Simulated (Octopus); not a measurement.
System: WC, space group P-6m2 (No. 187).

Starting cell:
```
W C
1.0
     2.90650    0.00000    0.00000
    -1.45325    2.51710    0.00000
     0.00000    0.00000    2.83660
W C
1 1
Direct
  0.00000 0.00000 0.00000
  0.66667 0.33333 0.50000
```

Method: DFT on a real-space grid with pseudopotentials, no spin polarisation; energies at scaled volumes of the given cell, shape and fractions fixed, counted from the fit's minimum, third-order Birch-Murnaghan fit (Octopus 16.4). Level: PBEsol.

k mesh 10×10×9; occupations Fermi–Dirac; smearing width 0.05 eV; potentials pseudodojo_pbesol; program settings grid points 24,24,23.

Describe the result: the energy against volume. The volume takes the values 9.75, 9.96, 10.17, 10.38, 10.58, 10.79, 11.00 Å³/atom.

A third-order Birch–Murnaghan fit gives V0 = 10.30 Å³/atom, B0 = 412 GPa and B′ = 4.2. The energy is 40.39 meV/atom at volume 9.75 Å³/atom and 54.83 meV/atom at 11.00 Å³/atom; the lowest computed point is at volume 10.38 Å³/atom (0.67 meV/atom), and no other minimum shows.

```
volume (Å³/atom)  energy (meV/atom)
            9.75              40.39
            9.96              15.06
           10.17               1.97
           10.38               0.67
           10.58               9.97
           10.79              28.04
           11.00              54.83
```

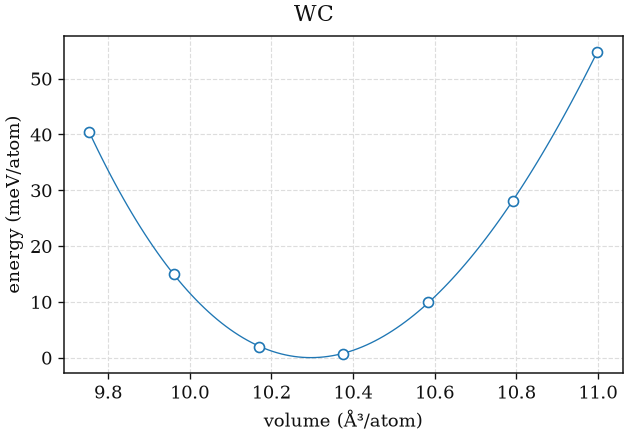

Limits of the calculation: shape and atomic fractions are frozen while scaling, which makes layered, chain and framework solids too stiff.

Timing: 7 of the runs behind this (PBEsol equation of state; inputs of 2 atoms) took 6.4 to 45 min of wall time each (median 7.9 min), on one thread of Intel Xeon Platinum 8375C (Ice Lake). The hosts were shared with other jobs, which can slow a run.
